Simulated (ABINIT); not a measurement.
System: SbPd.

```xyz
4
Lattice="4.0753 0.0000 0.0000 -2.0377 3.5293 0.0000 0.0000 0.0000 5.5910" Properties=species:S:1:pos:R:3 pbc="T T T"
Sb    2.0377    1.1764    4.1932
Sb    0.0000    2.3529    1.3978
Pd    0.0000    0.0000    2.7955
Pd    0.0000    0.0000    0.0000
```

Space group P6₃/mmc; computed pressure about 6 GPa in this cell.

Method: Kohn-Sham DFT of a periodic cell, PBE, JTH PAW PBE v2.0 in ABINIT.

### Predict the valence pseudo-density between the atoms.

Sb–Pd (2.74 Å): the density is about 0.36 e/Å³ at the midpoint.
Pd–Pd (2.80 Å): the density is about 0.28 e/Å³ at the midpoint.

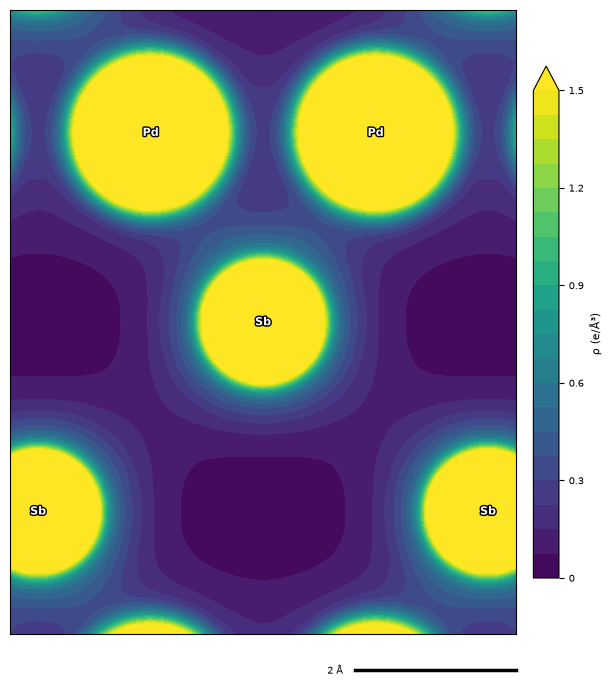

Computed valence pseudo-density on the (110) plane of the conventional cell. 

Run time: the PBE single point behind this (4 atoms in its input) took 5.1 min of wall time on one thread of Arm Neoverse V1. The command was `abinit run.abi > log 2>&1`. The host was shared with other jobs, which can slow a run.
